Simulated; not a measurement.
# Geometry relaxation of H₂

H₂, computed with RKS PBE0-D4/def2-TZVP.

Figures and captions count atoms from 1; the log counts them from 0 in places.

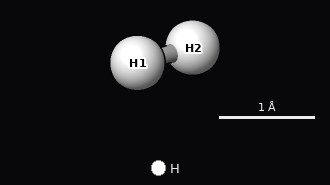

*The starting structure (ball-and-stick view, seen at an oblique angle; atoms are numbered from 1 in the order of the input).*

**The input**
```yaml
crystal:
  periodic: [false, false, false]
  atoms:
    - {symbol: H, position_ang: [-0.413718, 1.966333, 0.596566]}
    - {symbol: H, position_ang: [-0.614421, 1.650924, 1.248946]}
basis:
  gaussian: {orbitals: def2-TZVP}
hamiltonian: {xc: pbe0, dispersion: d4}
relax: {f_tol: 0.005, max_steps: 200}
```

Hardware: 4 threads of Arm Neoverse V1, 23 GiB of memory available, shared host.

Launch command:
```bash
dft run in.yaml --threads 4 --pin off --events-out ev --progress --plain --max-ram 9574MiB
```

**Output**
```
Functional definition: PBE0
  name "PBE0"
  cite "Adamo & Barone, J. Chem. Phys. 110, 6158 (1999) doi:10.1063/1.478522"
  cite "Perdew, Burke & Ernzerhof, Phys. Rev. Lett. 77, 3865 (1996) doi:10.1103/PhysRevLett.77.3865"
  parent pbe
  parameter a = 0.25
  parameter kappa = 0.804
  parameter beta = 0.06672455060314922
  exchange = (1 - a)*pbe_x(kappa = kappa, mu = beta*pi^2/3) + a*exact_x
  correlation = pbe_c(beta = beta)
88 factors; their error is unknown
mean field evaluation 1: about -31.7054 eV, gradient 5.0e0 eV
mean field evaluation 2: about -31.7882 eV, gradient 7.2e-1 eV
mean field evaluation 4: about -31.7880 eV, gradient 5.9e-2 eV
mean field evaluation 8: about -31.7881 eV, gradient 1.7e-5 eV
mean field -31.78805255 eV, -1.1681893847 hartree, gradient 1.7e-5 eV, S^2 0.000000; 0 other end points of the search recorded, 0 dependent functions left out
the calculation of the forces begins
reference -31.78806846 eV, -1.1681899690 hartree; 1, 1 occupied and 11, 11 virtual orbitals, 88 factors
relax step   1: F+E_penalty+E_count = -31.78966124 eV  Δ(F+E_penalty+E_count) = +0.000e0 eV  max|allowed force component| = 1.781e-1 eV/Å  Δτ_max = 0.0000 Å  (15 SCF iters, accepted)
these checks for a lower state are left out or cut short: starts, cluster_reference, orbital_swaps, neighbouring_geometries, increment
88 factors; their error is unknown
mean field evaluation 16: about -31.7887 eV, gradient 8.2e-6 eV
mean field -31.78865261 eV, -1.1682114363 hartree, gradient 8.2e-6 eV, S^2 0.000000; 0 other end points of the search recorded, 0 dependent functions left out
the calculation of the forces begins
reference -31.78866847 eV, -1.1682120192 hartree; 1, 1 occupied and 11, 11 virtual orbitals, 88 factors
relax step   2: F+E_penalty+E_count = -31.79025918 eV  Δ(F+E_penalty+E_count) = -5.979e-4 eV  max|allowed force component| = 2.577e-3 eV/Å  Δτ_max = 0.0029 Å  (18 SCF iters, accepted)
88 factors; their error is unknown
mean field -31.78865261 eV, -1.1682114363 hartree, gradient 8.1e-6 eV, S^2 0.000000; 1 other end points of the search recorded, 0 dependent functions left out
the calculation of the forces begins
reference -31.78866847 eV, -1.1682120192 hartree; 1, 1 occupied and 11, 11 virtual orbitals, 88 factors
Total energy: -31.79027504 eV, -1.1682710595 hartree
Atom 0 at    -0.414480     1.965136     0.599042 Å, force    -0.000793    -0.001246     0.002577 eV/Å
Atom 1 at    -0.613659     1.652121     1.246470 Å, force     0.000793     0.001246    -0.002577 eV/Å
Dipole moment:     0.000000     0.000000    -0.000000 e Å
```

**Trajectory as extended XYZ (Å, eV, eV/Å), 2 frames, from step=1 to step=2**
```
2
Properties=species:S:1:pos:R:3:forces:R:3 step=1 energy=-31.78966
H    -0.4137    1.9663    0.5966   -0.0548  -0.0861   0.1781
H    -0.6144    1.6509    1.2489    0.0548   0.0861  -0.1781
2
Properties=species:S:1:pos:R:3:forces:R:3 step=2 energy=-31.79026
H    -0.4145    1.9651    0.5990   -0.0008  -0.0012   0.0026
H    -0.6137    1.6521    1.2465    0.0008   0.0012  -0.0026
```

**Results in brief**

- outcome: converged
- total energy: −31.7903 eV
- mean-field energy: −31.7887 eV
- dispersion energy: −0.0016 eV
- SCF solution under orbital rotations: stable
- largest force (length of the vector) at the end: 0.003 eV/Å
- dipole moment: 0.00 D
- peak memory: 0.47 GiB

Run time: the PBE0-D4/def2-TZVP relaxation behind this (2 atoms in its input) took 0.15 s of wall time on 4 threads of Arm Neoverse V1. The machine was shared with other jobs. The program was a development build.
